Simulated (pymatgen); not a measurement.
# Mn₂NiO₄ seen with X-rays and with neutrons

Mn₂NiO₄, cubic, space group Fd3̄m (No. 227), a = 8.450 Å. Both patterns were computed from this one structure by kinematic theory, for Cu Kα radiation (1.5418 Å) and neutrons of 1.622 Å (nuclear scattering alone). The axis d doesn’t depend on the wavelength, so lines of the same planes stand at the same place.

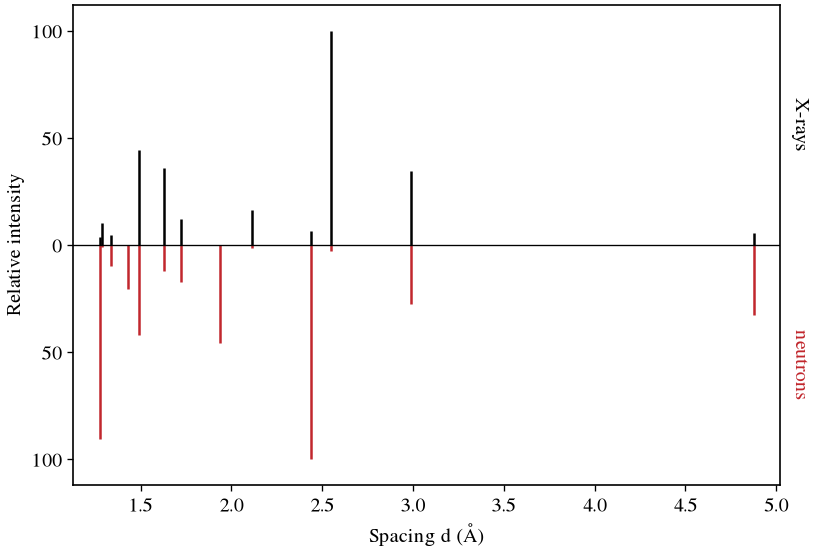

In the range that both cover, (311) (d = 2.548 Å) is the strongest line with X-rays and (222) (d = 2.439 Å) with neutrons. (222) goes from 7 % with X-rays to 100 % with neutrons. (311) goes from 100 % with X-rays to 3 % with neutrons. X-rays scatter from electrons, so Ni with 28 of them outweighs O with 8, and the atoms' scattering falls off towards small d. Neutrons scatter from nuclei, without such a fall-off, and with scattering lengths that have nothing to do with the number of electrons: 10.3 fm for Ni, −3.7 fm for Mn and 5.8 fm for O. The negative sign of Mn means a phase opposite to that of the other nuclei. Both patterns are scaled to their strongest line in the range shown; lines under about 1 % are missing.

What the underlying runs cost (pymatgen, Mn2NiO4), all on 1 thread of Arm Neoverse N1, shared host:

| run | wall time |
| --- | --- |
| X-ray powder pattern | 2.3 s |
| neutron powder pattern | 3 s |
